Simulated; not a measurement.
# CaO (Lime, Fm-3m): stress along the axis against strain, fitted and tested on a withheld row

System: CaO (Lime, Fm-3m), 1 O and 1 Ca in the cell. From the study “CaO (Lime, Fm-3m): modes against uniaxial strain along [001]”.

Method: DFT PBE, scalar-relativistic, plane waves, PAW; PAW set soft_1. Settings shared by all rows: cutoff 420 eV, 8×8×8 k-mesh. Only the zone centre was solved, so an instability at another wavevector cannot show here.

Stress is positive in compression; energies are extrapolated to zero smearing, and E0 is that at rest; the edges not held and the atoms are relaxed in each cell.

Computed values, one withheld:

| strain (%) | stress along the axis (GPa) |
| --- | --- |
| -4 | 9.06 |
| -3 | 6.37 |
| -2 | 3.98 |
| -1 | 1.87 |
| 0 | -0.01 |
| 1 | -1.65 |
| 2 | -3.10 |
| 3 | -4.37 |
| 4 | ? |

**Question.** Choose a law, fit it, and give the withheld stress along the axis (strain = 4 %).

**Law.** Hooke's law makes the stress proportional to the strain at first, and higher-order elasticity bends the line, so a cubic is fitted; stress is positive in compression. In symbols, σ = c0 + c1 x + c2 x² + c3 x³, x in %, with stress along the axis in GPa.

**Fit.** Least squares on 8 rows gives c0 = -0.0056926, c1 = -1.7538, c2 = 0.11182 and c3 = -0.0040657.

| strain (%) | computed | fit | computed − fit |
| --- | --- | --- | --- |
| -4 | 9.06 | 9.059 | 0.001 |
| -3 | 6.37 | 6.372 | -0.002 |
| -2 | 3.98 | 3.982 | -0.002 |
| -1 | 1.87 | 1.864 | 0.006 |
| 0 | -0.01 | -0.006 | -0.004 |
| 1 | -1.65 | -1.652 | 0.002 |
| 2 | -3.10 | -3.099 | -0.001 |
| 3 | -4.37 | -4.370 | 0.000 |

The slope at zero strain gives a Young’s modulus of −100 c1 = 175 GPa along [001].

**Prediction.** At strain = 4 % the law predicts -5.492 GPa. The computed value is -5.48 GPa, 0.012 above the prediction (0.2 % of it). The row lies beyond the fitted rows, so this is an extrapolation. The miss is 4.1 times the rms residual of the fit, 0.003.

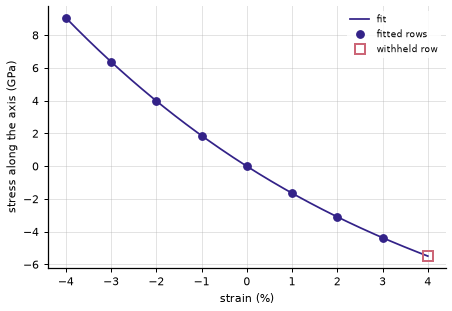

The rows, the fitted law and the withheld row.

Wall times in the study that this comes from, which may hold more runs than are used here (PBE, CaO, 2 atoms, k-mesh 8×8×8, cutoff 420 eV), all on 4 threads of Arm Neoverse V1, shared host:

| run | runs | wall time |
| --- | --- | --- |
| cell relaxation | 10 | 0.95 to 2.8 s each |
| DFPT phonons | 9 | 7.4 to 18 s each |

[Hosts, paths, dates, database ids (printed as entryN), source tags and the programs' standing remarks are cut or masked in the printed files.]
